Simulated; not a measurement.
# BaOsO₃: phonon dispersion

BaOsO₃ (space group Pm3̄m, No. 221), a = 3.986 Å. The plot shows phonons computed with PBEsol by linear response on a 4 × 4 × 4 mesh of wavevectors (a plane-wave cutoff of 420 eV and 12 × 12 × 12 k-points), at the computed lattice constants. The density of states is smoothed a little.

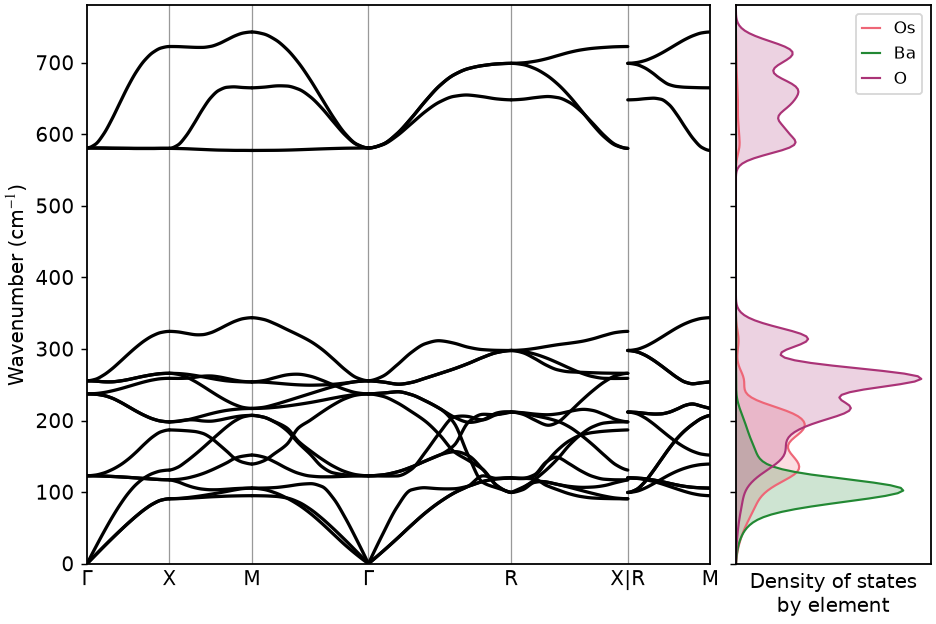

15 branches are drawn, three for each of the five atoms of the primitive cell. A gap from 344 to 577 cm⁻¹ parts the lower 12 branches from the upper 3. The slopes of the acoustic branches next to Γ give speeds of sound towards X of 2.8 km/s for the two transverse waves and 5.3 km/s for the longitudinal one. The zero-point energy comes to 52 meV per atom.

Whether BaOsO₃ takes this structure at room conditions isn't tested here.

Cost of the run (DFPT phonons, PBEsol, BaOsO3, 5 atoms, k-mesh 12×12×12, cutoff 420 eV, q-mesh 4×4×4): 50 min of wall time on 4 threads of Arm Neoverse V1, shared host.
